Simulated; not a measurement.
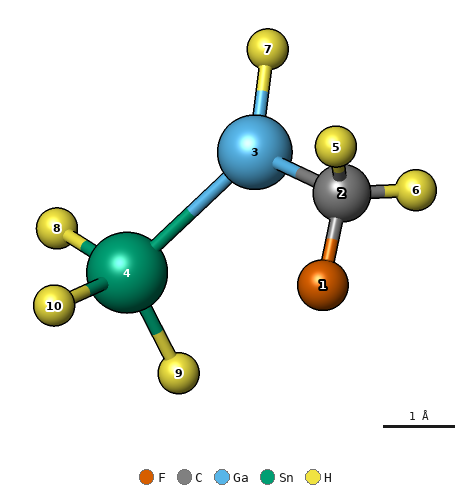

*The input geometry (ball-and-stick view, seen at a tilt; atoms are numbered from 1 in the order of the input). Sticks mark near contacts.*

**Run report: CH$_{6}$FGaSn, single-point calculation**

CH$_{6}$FGaSn, SMILES F[CH2][GaH][SnH3], computed with RHF/def2-TZVP.

The geometry comes from this level: PBE0-D4/def2-TZVP. Figures and captions count atoms from 1; the log counts them from 0 in places.

## Input
```yaml
crystal:
  periodic: [false, false, false]
  atoms:
    - {symbol: F, position_ang: [-1.530158, 1.645003, 0.114927]}
    - {symbol: C, position_ang: [-0.576334, 1.660276, -0.898771]}
    - {symbol: Ga, position_ang: [0.655669, 0.097461, -0.774410]}
    - {symbol: Sn, position_ang: [0.272775, -1.609550, 1.170690]}
    - {symbol: H, position_ang: [-1.102825, 1.668975, -1.860702]}
    - {symbol: H, position_ang: [-0.022036, 2.603956, -0.829712]}
    - {symbol: H, position_ang: [1.794415, -0.023828, -1.856842]}
    - {symbol: H, position_ang: [1.393432, -2.902121, 1.156930]}
    - {symbol: H, position_ang: [0.405460, -0.843550, 2.693405]}
    - {symbol: H, position_ang: [-1.290388, -2.296612, 1.084476]}
basis:
  gaussian: {orbitals: def2-TZVP}
hamiltonian: {xc: {name: HF}}
output: {forces: true}
```

Hardware: 2 threads of Arm Neoverse V2, 23 GiB of memory available, shared host.

Command:
```bash
dft run in.yaml --threads 2 --pin off --events-out ev --progress --plain --max-ram 4352MiB
```

## Output
```
Functional definition: HF
  name "HF"
  cite "Fock, Z. Phys. 61, 126 (1930) doi:10.1007/BF01340294"
  parent pbe
  exchange = exact_x
  correlation = 0
1704 factors; their error is unknown
mean field evaluation 1: about -61968.5651 eV, gradient 2.6e1 eV
mean field evaluation 2: about -61970.2604 eV, gradient 1.4e1 eV
mean field evaluation 4: about -61970.5794 eV, gradient 9.0e-1 eV
mean field evaluation 8: about -61971.7300 eV, gradient 8.5e-1 eV
mean field evaluation 16: about -61969.7194 eV, gradient 2.6e1 eV
mean field -61971.73065108 eV, -2277.4190954796 hartree, gradient 1.6e-5 eV, S^2 0.000000; 0 other end points of the search recorded, 0 dependent functions left out
the calculation of the forces begins
reference -61971.73065108 eV, -2277.4190954796 hartree; 37, 37 occupied and 159, 159 virtual orbitals, 1704 factors
Total energy: -61971.73065108 eV, -2277.4190954796 hartree
Atom 0 at    -1.530158     1.645003     0.114927 Å, force     0.326847     0.037398    -0.376245 eV/Å
Atom 1 at    -0.576334     1.660276    -0.898771 Å, force    -0.265035     0.463856    -0.143795 eV/Å
Atom 2 at     0.655669     0.097461    -0.774410 Å, force     0.126979     0.010400    -0.141135 eV/Å
Atom 3 at     0.272775    -1.609550     1.170690 Å, force    -0.060079    -0.281055     0.316715 eV/Å
Atom 4 at    -1.102825     1.668975    -1.860702 Å, force     0.098145     0.058424     0.388141 eV/Å
Atom 5 at    -0.022036     2.603956    -0.829712 Å, force    -0.291637    -0.280183     0.016008 eV/Å
Atom 6 at     1.794415    -0.023828    -1.856842 Å, force     0.052980     0.028211    -0.081088 eV/Å
Atom 7 at     1.393432    -2.902121     1.156930 Å, force     0.018711    -0.026270     0.004114 eV/Å
Atom 8 at     0.405460    -0.843550     2.693405 Å, force     0.011872     0.007903     0.023218 eV/Å
Atom 9 at    -1.290388    -2.296612     1.084476 Å, force    -0.018785    -0.018684    -0.005932 eV/Å
Dipole moment:     0.260189     0.109449    -0.371840 e Å
```

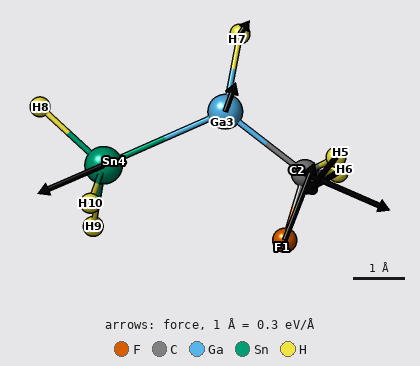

*Forces on the atoms as black arrows (ball-and-stick view, seen at a tilt; atoms are numbered from 1 in the order of the input); the smallest are left out.*

The largest act on C2 (0.55 eV/Å); F1 (0.50 eV/Å); Sn4 (0.43 eV/Å); H5, H6 (0.40 eV/Å), among others. The geometry is not a stationary point of this energy.

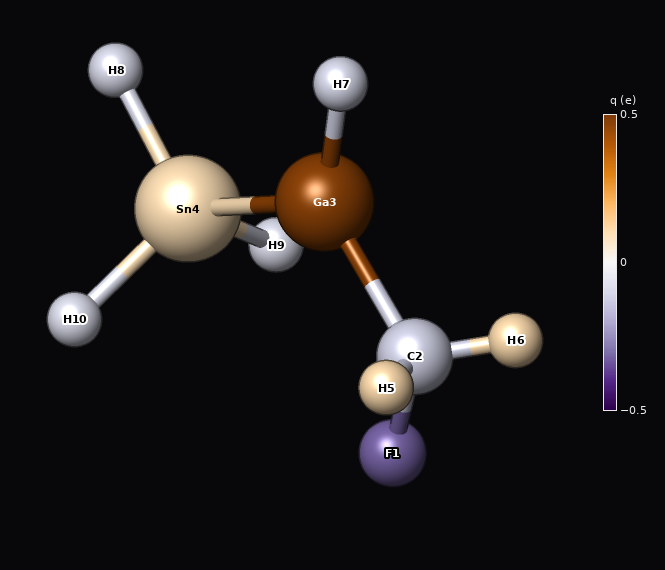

*Mulliken charges, as the colour of each atom (ball-and-stick view, seen at a tilt; atoms are numbered from 1 in the order of the input).*

By element: F −0.32, C −0.11, Ga +0.48, Sn +0.10 and H −0.10 to +0.11 e.

## Summary

- outcome: converged
- total energy: −61971.7307 eV
- SCF solution under orbital rotations: stable
- largest force (length of the vector): 0.553 eV/Å
- dipole moment: 2.24 D
- wall time: 4.9 s (CPU time 9.6 s)
- peak memory: 0.62 GiB
